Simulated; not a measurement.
InSe: single-point calculation

- system: InSe (12 atoms in the cell)
- method: DFT, LDA, plane waves, PAW, no spin polarisation

The structure derives from an entry of the Crystallography Open Database. Figures and captions count atoms from 1; the log counts them from 0 in places.

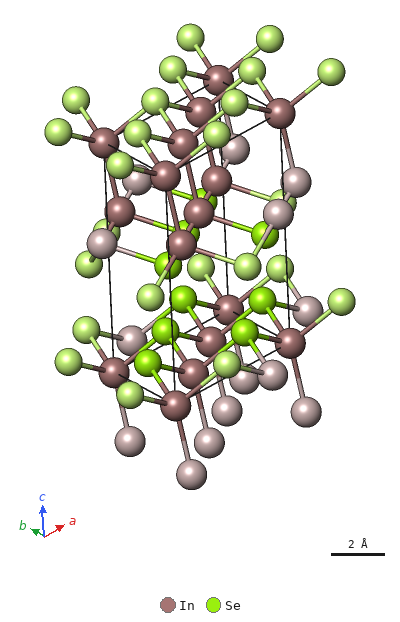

Fig. 1: The structure (ball-and-stick view of the cell of the calculation, seen slightly off an axis; neighbours outside the cell are drawn fainter). Near neighbours in the crystal (not all of them lie inside the picture): In has 1 In at 2.78 Å and 3 Se at 2.64 Å; Se has 3 In at 2.64 Å.

**Input file**
```yaml
crystal:
  lattice:
    - [0.0, 6.9434007642, 0.0]
    - [6.0131614505, 3.4717003821, 0.0]
    - [0.0, 2.3144669214, -8.4291937011]
  atoms:
    - { symbol: In, position: [0.001192903, 0.0, 0.9964212909] }
    - { symbol: In, position: [0.3345262364, 0.3333333333, 0.9964212909] }
    - { symbol: In, position: [0.6678595697, 0.6666666667, 0.9964212909] }
    - { symbol: In, position: [0.1109978605, 0.0, 0.6670064186] }
    - { symbol: In, position: [0.4443311938, 0.3333333333, 0.6670064186] }
    - { symbol: In, position: [0.7776645271, 0.6666666667, 0.6670064186] }
    - { symbol: Se, position: [0.6173495415, 0.0, 0.1479513756] }
    - { symbol: Se, position: [0.9506828748, 0.3333333333, 0.1479513756] }
    - { symbol: Se, position: [0.2840162081, 0.6666666667, 0.1479513756] }
    - { symbol: Se, position: [0.8281596951, 0.0, 0.5155209148] }
    - { symbol: Se, position: [0.1614930284, 0.3333333333, 0.5155209148] }
    - { symbol: Se, position: [0.4948263617, 0.6666666667, 0.5155209148] }
basis:
  ecutwfc: "450 eV"
kpoints:
  mp_grid: { grid: [6, 6, 4] }
hamiltonian:
  xc: lda
scf:
  occupations: { method: fermi_dirac, width: 0.005 }
output:
  forces: true
  eigenvalues: true
  stress: true
```

Hardware: 2 threads of AMD EPYC (Zen 3), 189 GiB of memory available, shared host.

Run as:
```bash
dft run input.yaml --threads 2 --pin off --max-ram 5120MiB --backend cpu --events-out ev --progress --plain --runs-dir out
```

**Output**
```
Engine: dft, x86_64-unknown-linux-gnu
Pseudopotentials: kind: paw
Pseudopotential: In, paw, valence charge 13, recommended cutoff 420 eV (normal), In.paw
Pseudopotential: Se, paw, valence charge 16, recommended cutoff 420 eV (normal), Se.paw
Functional definition: SPW92
  exchange = slater_x
  correlation = pw_c
Crystal: 12 atoms, lattice volume = 351.934 Å³
Basis set: ecut = 450 eV, 7571 PW (Γ)
Bands: 105, of which v1, the nominal top of the filled ones, is band 87 counted from 1 (86 counted from 0)
Symmetry: 6 space group operations
Space group: R3m (ITA 160), of the structure as read, at distance tolerance 7.1e-5 Å
k-points: 47 of 144 (time reversal used)
Non-local potential: In, projectors of the file, l = 0: 2, l = 1: 2, l = 2: 2, l = 3: 2
Non-local potential: Se, projectors of the file, l = 0: 2, l = 1: 2, l = 2: 3, l = 3: 1
PAW form: soft (Blöchl's): semilocal exchange-correlation on the pseudo side does not see the compensation charge
PAW frozen core: In, regenerated for the run's functional, and the local potential with it (the file was generated under x = pbe(κ = 0.804, μ = 0.2195149727645171), c = pbe(β = 0.06672455060314922))
PAW frozen core: Se, regenerated for the run's functional, and the local potential with it (the file was generated under x = pbe(κ = 0.804, μ = 0.2195149727645171), c = pbe(β = 0.06672455060314922))
PAW one-centre angular grid: In, 590 points (default); XC on 64 Gauss nodes
PAW one-centre angular grid: Se, 590 points (default); XC on 64 Gauss nodes
Initial density: superposition of atomic densities (neutral atoms: chi_scale 0, normalization atom), corrected by the library's trained network
Initial wavefunctions: pseudopotential atomic-orbital guess
Functional: x = slater, c = lda
SCF iter   1: F=—  HF=-65048.225961 eV  |F-HF|=—  |Δ(HF+E_count)|=         —  Δρ=6.83e-3  dr2=1.74e-1  ethr=1.77e-3  ⟨swp⟩=6.0  Hψ=19415  notcnv=0  defer=9
preconditioner: auto → Resta (q_TF=auto, 2.426 Å⁻¹)  ε∞=3.3  [insulator: Δε(μ)=0.224 eV  Ē_g=13.795 eV  σ=0.005 eV  W_gap=1.00  n_scr=82 (ndim 8)  ℏωp=21.1 eV  f_vac=0.089  D(μ)=0.00/eV (n_scr^D=0)  ε∞_Penn≈3.3]
SCF iter   2: F=—  HF=-65048.182699 eV  |F-HF|=—  |Δ(HF+E_count)|=   4.33e-2  Δρ=2.84e-3  dr2=1.59e-2  ethr=1.00e-4  ⟨swp⟩=3.9  Hψ=8789  notcnv=0  defer=563
SCF iter   3: F=—  HF=-65048.179347 eV  |F-HF|=—  |Δ(HF+E_count)|=   3.35e-3  Δρ=9.67e-4  dr2=2.70e-3  ethr=9.11e-6  ⟨swp⟩=2.0  Hψ=7334  notcnv=0  defer=328
automatic band count: iteration 3 solves 100 bands in place of 105: the levels show a gap, and the empty bands left out lie too high to hold charge; the band table lists the bands solved (type scf.n_extra_bands for more)
SCF iter   4: F=—  HF=-65048.178983 eV  |F-HF|=—  |Δ(HF+E_count)|=   3.64e-4  Δρ=2.65e-4  dr2=2.33e-4  ethr=1.55e-6  ⟨swp⟩=2.0  Hψ=5640  notcnv=0  defer=328
SCF iter   5: F=—  HF=-65048.178992 eV  |F-HF|=—  |Δ(HF+E_count)|=   9.27e-6  Δρ=5.02e-5  dr2=9.49e-6  ethr=1.34e-7  ⟨swp⟩=2.0  Hψ=5102  notcnv=0  defer=328
SCF iter   6: F=—  HF=-65048.178923 eV  |F-HF|=—  |Δ(HF+E_count)|=   6.87e-5  Δρ=1.04e-5  dr2=5.47e-7  ethr=5.45e-9  ⟨swp⟩=2.7  Hψ=6645  notcnv=0  defer=328
SCF iter   7: F=-65048.178923 eV  HF=-65048.178923 eV  |F-HF|=2.14e-8  |Δ(HF+E_count)|=   1.21e-7  Δρ=2.88e-6  dr2=3.85e-8  ethr=5.75e-11  ⟨swp⟩=9.1  Hψ=18369  notcnv=0
SCF 1 converged in 7 iterations: F = -65048.178923 eV  dr2 = 3.85e-8
  greatest PAW one-centre occupation: 1.000 electrons in one spin orbital (limit 2), on the Se atom at site 11 (counted from 0), in its partial waves of l = 2
```

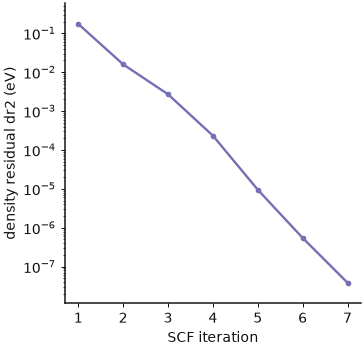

Fig. 2: Convergence of the self-consistent field: density residual dr2 against the SCF iteration. The residual falls at every step.

```
SCF converged after 7 iterations
Free energy (F): -65048.178923 eV
Harris-Foulkes:  -65048.178923 eV  (|F-HF|=2.14e-8)
Internal energy: -65048.178923 eV  (E = F + TS)
E sigma→0 (E₀):  -65048.178923 eV
Fermi energy:    7.024199 eV
--- Per-component energies (eV) ---
  E_band       = -2811.368099
  E_kinetic    = 2175.077797
  E_local      = -23827.347076  (includes V_loc(G=0)·N_el)
  E_nonlocal   = -1313.283999
  E_hartree    = 10945.182746
  E_xc         = -1900.197094
  E_vxc        = -1194.282496  (∫ρ·V_xc dr)
  E_paw        = -35055.863777  (= ΣΔE_a)
  E_vpaw       = -541.908899  (= ΣTr[D̂ρ^β])
  E_aug_tail   = -0.002924  (compensation charges beyond the density's cutoff)
  E_ewald      = -16086.755989
  E_core_change = 15.011392  (= ΣΔE_core)
  E_smearing   = -0.000000  (= −TS)
  E_closure    = 0.000000  (closes the sum)
  Σ components = -65048.178923   (vs F -65048.178923, Δ=0.00e0)
--- Forces (eV/Å), atoms counted from 1 ---
  atom   1  In    -0.00000000     0.00007435    -0.04487649
  atom   2  In     0.00000000     0.00007435    -0.04487649
  atom   3  In    -0.00000000     0.00007435    -0.04487649
  atom   4  In    -0.00000000    -0.00010198     0.04550303
  atom   5  In     0.00000000    -0.00010198     0.04550303
  atom   6  In     0.00000000    -0.00010198     0.04550303
  atom   7  Se     0.00000000    -0.00028670     0.14598050
  atom   8  Se     0.00000000    -0.00028670     0.14598050
  atom   9  Se     0.00000000    -0.00028670     0.14598050
  atom  10  Se    -0.00000000     0.00031429    -0.14660401
  atom  11  Se    -0.00000000     0.00031429    -0.14660401
  atom  12  Se     0.00000000     0.00031429    -0.14660401
  max |Σ_I F_I| component: 9.11e-6 eV/Å
--- Stress (GPa, compression-positive) ---
       -1.568648       0.000000       0.000000
       -0.000000      -1.567805      -0.001810
        0.000000      -0.001810      -1.836230
  P = ⅓ Tr σ = -1.6576 GPa (-16.576 kbar)
--- Band table (eV; the first three rows and the last of 47) ---
  k-point 0: bands = ["-40.7466", "-40.7465", "-40.7464", "-40.7464", "-40.7464", "-40.7464", "-40.7464", "-40.7464", "-40.7462", "-40.7462", "-40.7462", "-40.7462", "-40.7195", "-40.7195", "-40.7195", "-40.7195", "-40.7194", "-40.7194", "-40.7181", "-40.7181", "-40.7181", "-40.7181", "-40.7181", "-40.7181", "-40.7092", "-40.7091", "-40.7091", "-40.7075", "-40.7074", "-40.7074", "-7.9792", "-7.9792", "-7.8827", "-7.8827", "-7.8428", "-7.7766", "-7.7766", "-7.6637", "-7.6637", "-7.6411", "-7.6411", "-7.5501", "-7.5501", "-7.5414", "-7.5414", "-7.5409", "-7.5409", "-7.4997", "-7.4997", "-7.4883", "-7.4883", "-7.3957", "-7.3957", "-7.3903", "-7.3903", "-7.3577", "-7.3577", "-7.3520", "-7.1865", "-7.1865", "-6.6607", "-6.2527", "-5.1822", "-5.1822", "-5.1112", "-5.1112", "0.4963", "0.5932", "0.5932", "1.3729", "1.3729", "2.9202", "2.9202", "3.2375", "3.2375", "3.4250", "4.2999", "4.2999", "4.7321", "4.7321", "5.1481", "5.1481", "5.3425", "5.6403", "5.6403", "5.7234", "5.7234", "8.4707", "8.6136", "8.6136", "8.8393", "9.1935", "9.1935", "10.1759", "10.1759", "11.1733", "11.1733", "11.1769", "11.1769", "12.1012"]
  k-point 1: bands = ["-40.7466", "-40.7465", "-40.7464", "-40.7464", "-40.7464", "-40.7464", "-40.7464", "-40.7464", "-40.7462", "-40.7462", "-40.7462", "-40.7462", "-40.7195", "-40.7195", "-40.7195", "-40.7195", "-40.7194", "-40.7194", "-40.7181", "-40.7181", "-40.7181", "-40.7181", "-40.7181", "-40.7181", "-40.7092", "-40.7091", "-40.7091", "-40.7075", "-40.7074", "-40.7074", "-7.9792", "-7.9792", "-7.8827", "-7.8827", "-7.8428", "-7.7766", "-7.7766", "-7.6637", "-7.6637", "-7.6412", "-7.6412", "-7.5500", "-7.5500", "-7.5414", "-7.5414", "-7.5409", "-7.5409", "-7.4997", "-7.4997", "-7.4883", "-7.4883", "-7.3957", "-7.3957", "-7.3903", "-7.3903", "-7.3577", "-7.3577", "-7.3577", "-7.1865", "-7.1865", "-6.6049", "-6.3113", "-5.1822", "-5.1822", "-5.1112", "-5.1112", "0.5932", "0.5932", "0.6406", "1.3729", "1.3729", "2.9205", "2.9205", "2.9657", "3.2369", "3.2369", "4.3026", "4.3026", "4.7270", "4.7270", "5.1510", "5.1510", "5.5938", "5.5938", "5.7734", "5.7734", "5.9554", "7.9927", "8.6029", "8.6029", "8.9018", "9.2190", "9.2190", "10.1455", "10.1455", "11.1311", "11.1311", "11.1990", "11.1990", "12.3448"]
  k-point 2: bands = ["-40.7466", "-40.7465", "-40.7464", "-40.7464", "-40.7464", "-40.7464", "-40.7464", "-40.7464", "-40.7462", "-40.7462", "-40.7462", "-40.7462", "-40.7195", "-40.7195", "-40.7195", "-40.7195", "-40.7194", "-40.7194", "-40.7181", "-40.7181", "-40.7181", "-40.7181", "-40.7181", "-40.7181", "-40.7092", "-40.7091", "-40.7091", "-40.7075", "-40.7074", "-40.7074", "-7.9792", "-7.9792", "-7.8827", "-7.8827", "-7.8427", "-7.7766", "-7.7766", "-7.6637", "-7.6637", "-7.6413", "-7.6413", "-7.5500", "-7.5499", "-7.5414", "-7.5414", "-7.5410", "-7.5410", "-7.4997", "-7.4997", "-7.4883", "-7.4883", "-7.3957", "-7.3957", "-7.3903", "-7.3903", "-7.3631", "-7.3576", "-7.3576", "-7.1865", "-7.1865", "-6.5023", "-6.4168", "-5.1822", "-5.1822", "-5.1112", "-5.1112", "0.5932", "0.5932", "0.8223", "1.3729", "1.3729", "2.5647", "2.9207", "2.9207", "3.2363", "3.2363", "4.3054", "4.3054", "4.7219", "4.7219", "5.1539", "5.1539", "5.5653", "5.5653", "5.8055", "5.8055", "6.9032", "7.1452", "8.5927", "8.5927", "8.9151", "9.2449", "9.2449", "10.1149", "10.1149", "11.0924", "11.0924", "11.2204", "11.2204", "12.4569"]
  k-point 46: bands = ["-40.7465", "-40.7465", "-40.7465", "-40.7464", "-40.7464", "-40.7464", "-40.7464", "-40.7464", "-40.7463", "-40.7463", "-40.7462", "-40.7462", "-40.7195", "-40.7195", "-40.7195", "-40.7194", "-40.7194", "-40.7194", "-40.7182", "-40.7181", "-40.7181", "-40.7181", "-40.7181", "-40.7181", "-40.7092", "-40.7091", "-40.7091", "-40.7074", "-40.7074", "-40.7074", "-7.9683", "-7.9362", "-7.8768", "-7.8563", "-7.8184", "-7.7813", "-7.7793", "-7.7707", "-7.7602", "-7.6431", "-7.6411", "-7.6385", "-7.5676", "-7.5594", "-7.5557", "-7.5117", "-7.5087", "-7.4950", "-7.4927", "-7.4807", "-7.4762", "-7.4236", "-7.4161", "-7.4133", "-7.3666", "-7.3653", "-7.3624", "-7.2358", "-7.2088", "-7.1951", "-5.9493", "-5.8418", "-5.6946", "-5.4781", "-5.4466", "-5.2913", "0.5946", "0.7998", "0.8721", "1.3136", "1.7183", "2.4131", "3.1504", "3.1958", "3.6898", "4.0863", "4.3166", "4.4002", "4.5717", "4.6867", "4.8394", "4.8591", "5.0013", "5.2168", "5.5336", "5.8616", "6.3023", "8.3111", "8.4544", "8.7342", "8.7583", "8.8077", "9.3111", "10.4187", "10.6628", "10.8762", "10.8872", "10.9434", "11.0625", "11.1937"]
```

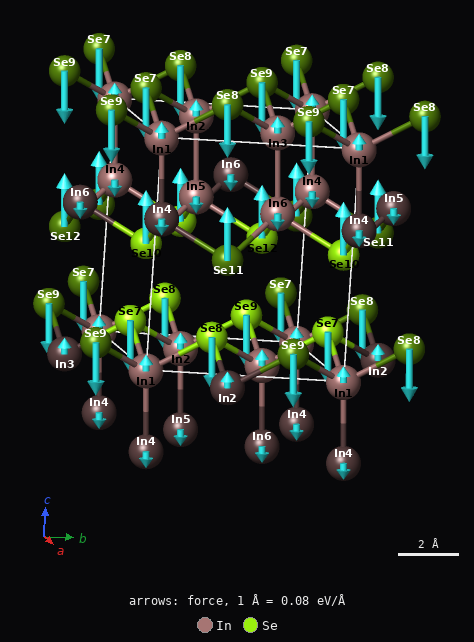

Fig. 3: Forces on the atoms as teal arrows (ball-and-stick view of the cell of the calculation, seen slightly off an axis; neighbours outside the cell are drawn fainter; atoms are numbered from 1 in the order of the input). The largest act on all 6 Se atoms (0.15 eV/Å); all 6 In atoms (0.05 eV/Å). The geometry is not a stationary point of this energy.

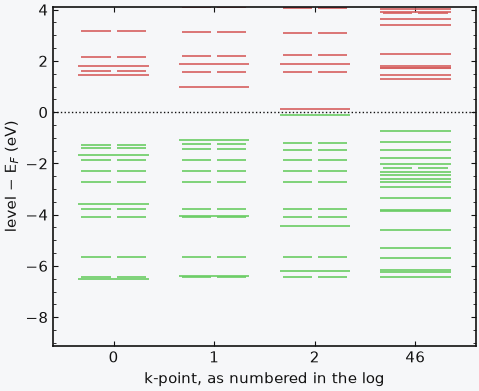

Fig. 4: Kohn–Sham levels near the Fermi level (dotted) at the few k-points that the log prints; levels within 0.02 eV of each other stand side by side. Among these points the highest filled and lowest empty levels are 0.24 eV apart, which is the gap on the mesh.

**Summary**

```csv
quantity,value
outcome,converged
space group (tolerance 0.01 Å),R3m (160)
electrons treated,174
free energy,−65048.1789 eV
Fermi energy,7.024 eV
gap on the k-point mesh,0.24 eV
pressure,−1.66 GPa
largest force (length of the vector),0.147 eV/Å
wall time,2.6 min (CPU time 5 min)
peak memory,1.6 GiB
```

**Notes**

Settings chosen away from the usual ones: scf.occupations.method set to fermi_dirac (from gaussian); scf.occupations.width set to 0.005 (from 0.01); hamiltonian.xc set to lda (from pbesol); basis.ecutwfc set to 450 eV (from 420).
